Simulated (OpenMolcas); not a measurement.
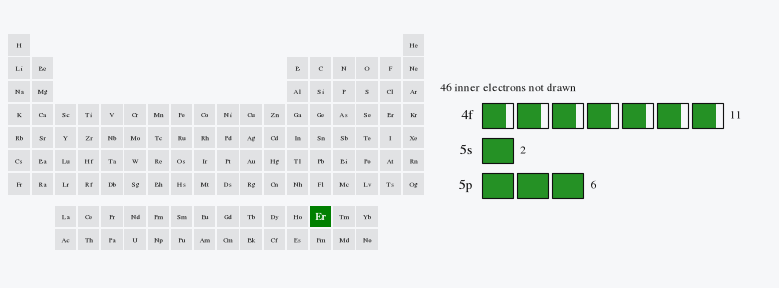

Left, the place of erbium in the periodic table; right, the outer shells of the leading configuration of the lowest level: a box for each of the 2l + 1 orbitals, shaded by the share of the shell that is filled, with the electron count at the right.

## Run report: Er³⁺, multiconfigurational calculation (part 1 of 2)

Er³⁺, among 12 point charges of −1 e at 2.79 Å, cuboctahedron (Oh), whose field is part of the energies. Computed at this level: state-averaged CASSCF, active space 11 electrons in the shell 4f, basis ANO-RCC-VTZP, DKH2 scalar Hamiltonian, spin-orbit coupling by RASSI with atomic mean-field integrals (OpenMolcas).

## Input file
```
&GATEWAY
Coord
1

Er 0.0 0.0 0.0
Basis=ANO-RCC-VTZP
Group=XYZ
NoMove
AngMom=0.0 0.0 0.0
AMFI
XField
6 Angstrom 0
1.972828 1.972828 0.000000 -1.000000
1.972828 -1.972828 0.000000 -1.000000
0.000000 1.972828 1.972828 -1.000000
0.000000 1.972828 -1.972828 -1.000000
1.972828 0.000000 1.972828 -1.000000
1.972828 0.000000 -1.972828 -1.000000
&SEWARD
&RASSCF
FileOrb=start.orb
Symmetry=2
Spin=4
nActEl=11 0 0
Inactive=15 12
Ras2=0 7
CIRoot=35 35 1
SDav=35
CIMx=300
Iter=120 100
PrWF=0.3
OrbListing=Nothing
MaxOrb=0
>>> COPY $Project.JobIph JOB001
&RASSCF
FileOrb=start.orb
Symmetry=2
Spin=2
nActEl=11 0 0
Inactive=15 12
Ras2=0 7
CIRoot=112 112 1
SDav=112
CIMx=300
Iter=120 100
PrWF=0.3
OrbListing=Nothing
MaxOrb=0
CIOnly
>>> COPY $Project.JobIph JOB002
&RASSI
NrOfJobIphs=2 30 56
1 2 3 4 5 6 7 8 9 10 11 12 13 14 15 16 17 18 19 20 21 22 23 24 25 26 27
28 29 30
1 2 3 4 5 6 7 8 9 10 11 12 13 14 15 16 17 18 19 20 21 22 23 24 25 26 27
28 29 30 31 32 33 34 35 36 37 38 39 40 41 42 43 44 45 46 47 48 49 50 51
52 53 54 55 56
IphNames
JOB001
JOB002
EJob
SpinOrbit
DIPRint=1.0
SOCoupling=1000.0
Subsets=2
Property=9
'ANGMOM' 1 'ANGMOM' 2 'ANGMOM' 3 'MLTPL  1' 1 'MLTPL  1' 2 'MLTPL  1' 3
'AMFI' 1 'AMFI' 2 'AMFI' 3
SOProperty=3
'ANGMOM' 1 'ANGMOM' 2 'ANGMOM' 3
```

The file start.orb holds starting orbitals from an earlier step. A driver script formed the levels outside the program, from RASSI's spin-orbit matrix and the active-space energies, averaged over the components of each term or state.

Hardware: 1 thread of Intel Xeon (Granite Rapids), 16 GiB of memory available, shared host.

Launched with:
```bash
OMP_NUM_THREADS=1 MOLCAS_MEM=2252 MOLCAS_PROJECT=a pymolcas a.inp > a.log  # once for each step of the input, in one work folder
```

## The program's output (extracts)
```
--- SEWARD ---
Basis set label: ER.ANO-RCC...8S7P5D3F2G1H.

      Electronic valence basis set:
      ------------------
      Associated Effective Charge  68.000000 au
      Associated Actual Charge     68.000000 au
      Nuclear Model: Point charge

      Shell  nPrim  nBasis  Cartesian Spherical Contaminant
         s      25       8        X
         p      22       7        X
         d      15       5                 X
         f      11       3                 X
         g       4       2                 X
         h       2       1                 X
                  Relativistic Douglas-Kroll-Hess integrals:
                    - DKH order of Hamiltonian: 2
                    - DKH order of Properties : 0
                  Atomic mean-field integrals
--- RASSCF ---
Wave function specifications:
      -----------------------------

      Number of closed shell electrons          54
      Number of electrons in active shells      11
      Max number of holes in RAS1 space          0
      Max nr of electrons in RAS3 space          0
      Number of inactive orbitals               27
      Number of active orbitals                  7
      Number of secondary orbitals              70
      Spin quantum number                      1.5
      State symmetry                             2
Orbital specifications:
      -----------------------

      Symmetry species                           1   2
                                                ag  au
      Frozen orbitals                            0   0
      Inactive orbitals                         15  12
      Active orbitals                            0   7
      RAS1 orbitals                              0   0
      RAS2 orbitals                              0   7
      RAS3 orbitals                              0   0
      Secondary orbitals                        36  34
      Deleted orbitals                           0   0
      Number of basis functions                 51  53
      Number of CSFs                            35
      Number of root(s) required                35
      Iter CI   SX   CI       RASSCF       Energy    max ROT     max BLB   max BLB  Level Ln srch  Step   QN
          iter iter root      energy       change     param      element    value   shift minimum  type update
 Nr of preliminary CI iterations:   1
      Total energies have been shifted. Add               -13000.00 au
        1   1   12    0   -79.54004110    0.00E+00   7.31E-02   18  34 2  3.66E-01*  0.00   0.00    SX    NO
        2   1   14    0   -79.57166678   -3.16E-02*  7.47E-02   16  32 2 -3.68E-01*  0.00   0.00    SX    NO
        3   1   11    0   -79.53082963    4.08E-02*  7.79E-02   16  32 2  4.44E-01*  0.00   0.00    SX    NO
        4   1   14    0   -79.52397489    6.85E-03*  8.30E-02   16  32 2 -4.26E-01*  0.00   0.00    SX    NO
        5   1   11    0   -79.48385127    4.01E-02*  4.43E-02   16  32 2  5.02E-01*  0.00   0.48    SX   YES
        6   1   12    0   -79.70358420   -2.20E-01* -2.95E-03   16  39 2  2.92E-02*  0.00   0.96    QN   YES
        7   1   10    0   -79.70448037   -8.96E-04* -8.18E-04   16  32 2  3.15E-03*  0.00   1.04    QN   YES
        8   1    8    0   -79.70450438   -2.40E-05* -1.13E-04   15  18 1 -7.22E-04*  0.00   0.97    QN   YES
        9   1    6    0   -79.70450512   -7.36E-07* -1.45E-05   11  24 2 -1.13E-04*  0.00   0.91    QN   YES
       10   1    4    0   -79.70450513   -1.29E-08*  8.70E-07    9  18 1  6.50E-06   0.00   1.02    QN   YES
       11   1    2    0   -79.70450513   -2.18E-11   7.40E-08   15  16 1 -3.89E-07   0.00   1.07    QN   YES
      Convergence after 11 iterations
       12   1    2    0   -79.70450513   -2.36E-11   7.40E-08   15  16 1 -5.04E-08   0.00   1.07    QN   YES
      Natural orbitals and occupation numbers for root  1
      sym 2:   1.165188   2.000000   1.834812   1.834812   1.165188   1.165188   1.834812
      Natural orbitals and occupation numbers for root  2
      sym 2:   1.397177   1.179876   1.443087   1.569332   1.623165   1.831647   1.955716
      Natural orbitals and occupation numbers for root  3
      sym 2:   1.901680   1.717454   1.116603   1.925897   1.688575   1.321142   1.328651
::    RASSCF root number  1 Total energy: -13079.78806669
::    RASSCF root number  2 Total energy: -13079.78799525
::    RASSCF root number  3 Total energy: -13079.78799525
::    RASSCF root number  4 Total energy: -13079.78799525
::    RASSCF root number  5 Total energy: -13079.78793237
::    RASSCF root number  6 Total energy: -13079.78793237
::    RASSCF root number  7 Total energy: -13079.78783844
::    RASSCF root number  8 Total energy: -13079.78783844
::    RASSCF root number  9 Total energy: -13079.78783844
::    RASSCF root number 10 Total energy: -13079.78782524
::    RASSCF root number 11 Total energy: -13079.78778973
::    RASSCF root number 12 Total energy: -13079.78778973
::    RASSCF root number 13 Total energy: -13079.78778973
::    RASSCF root number 14 Total energy: -13079.70458743
::    RASSCF root number 15 Total energy: -13079.70458743
::    RASSCF root number 16 Total energy: -13079.70458743
::    RASSCF root number 17 Total energy: -13079.70450584
::    RASSCF root number 18 Total energy: -13079.70445462
::    RASSCF root number 19 Total energy: -13079.70445462
::    RASSCF root number 20 Total energy: -13079.70445462
::    RASSCF root number 21 Total energy: -13079.70440977
::    RASSCF root number 22 Total energy: -13079.65698527
::    RASSCF root number 23 Total energy: -13079.65698527
::    RASSCF root number 24 Total energy: -13079.65698527
::    RASSCF root number 25 Total energy: -13079.65688587
::    RASSCF root number 26 Total energy: -13079.65688587
::    RASSCF root number 27 Total energy: -13079.65677768
::    RASSCF root number 28 Total energy: -13079.65677768
::    RASSCF root number 29 Total energy: -13079.65677768
::    RASSCF root number 30 Total energy: -13079.65662535
--- RASSCF ---
Wave function specifications:
      -----------------------------

      Number of closed shell electrons          54
      Number of electrons in active shells      11
      Max number of holes in RAS1 space          0
      Max nr of electrons in RAS3 space          0
      Number of inactive orbitals               27
      Number of active orbitals                  7
      Number of secondary orbitals              70
      Spin quantum number                      0.5
      State symmetry                             2
Orbital specifications:
      -----------------------

      Symmetry species                           1   2
                                                ag  au
      Frozen orbitals                            0   0
      Inactive orbitals                         15  12
      Active orbitals                            0   7
      RAS1 orbitals                              0   0
      RAS2 orbitals                              0   7
      RAS3 orbitals                              0   0
      Secondary orbitals                        36  34
      Deleted orbitals                           0   0
      Number of basis functions                 51  53
      Number of CSFs                           112
      Number of root(s) required               112
      Iter CI   SX   CI       RASSCF       Energy    max ROT     max BLB   max BLB  Level Ln srch  Step   QN
          iter iter root      energy       change     param      element    value   shift minimum  type update
 Nr of preliminary CI iterations:   1
        1   1    0    0-13079.57847013    0.00E+00   0.00E+00   17  33 2 -1.13E-02*  0.00   0.00    SX    NO
      Natural orbitals and occupation numbers for root  1
      sym 2:   1.591523   1.597624   1.596101   1.530044   1.557168   1.572742   1.554798
      Natural orbitals and occupation numbers for root  2
      sym 2:   1.528755   1.598721   1.547704   1.594367   1.578081   1.567071   1.585300
      Natural orbitals and occupation numbers for root  3
      sym 2:   1.596363   1.598653   1.584331   1.578830   1.528693   1.561427   1.551703
::    RASSCF root number  1 Total energy: -13079.70587141
::    RASSCF root number  2 Total energy: -13079.70587141
::    RASSCF root number  3 Total energy: -13079.70587141
::    RASSCF root number  4 Total energy: -13079.70586401
::    RASSCF root number  5 Total energy: -13079.70586401
::    RASSCF root number  6 Total energy: -13079.70586329
::    RASSCF root number  7 Total energy: -13079.70586329
::    RASSCF root number  8 Total energy: -13079.70586329
::    RASSCF root number  9 Total energy: -13079.70584045
::    RASSCF root number 10 Total energy: -13079.70584045
::    RASSCF root number 11 Total energy: -13079.70584045
::    RASSCF root number 12 Total energy: -13079.67869787
::    RASSCF root number 13 Total energy: -13079.67869787
::    RASSCF root number 14 Total energy: -13079.67869787
::    RASSCF root number 15 Total energy: -13079.67865849
::    RASSCF root number 16 Total energy: -13079.67865849
::    RASSCF root number 17 Total energy: -13079.67864876
::    RASSCF root number 18 Total energy: -13079.67864876
::    RASSCF root number 19 Total energy: -13079.67864876
::    RASSCF root number 20 Total energy: -13079.67863638
::    RASSCF root number 21 Total energy: -13079.66420430
::    RASSCF root number 22 Total energy: -13079.66420430
::    RASSCF root number 23 Total energy: -13079.66420430
::    RASSCF root number 24 Total energy: -13079.66419585
::    RASSCF root number 25 Total energy: -13079.66419585
::    RASSCF root number 26 Total energy: -13079.66419585
::    RASSCF root number 27 Total energy: -13079.66409978
::    RASSCF root number 28 Total energy: -13079.66407335
::    RASSCF root number 29 Total energy: -13079.66407335
::    RASSCF root number 30 Total energy: -13079.66407335
```

(Continued in part 2.) Outcome of the run: converged.

The OpenMolcas run behind this needed 20 s of wall time on one thread of Intel Xeon 6975P-C (Granite Rapids). The machine was shared with other jobs.
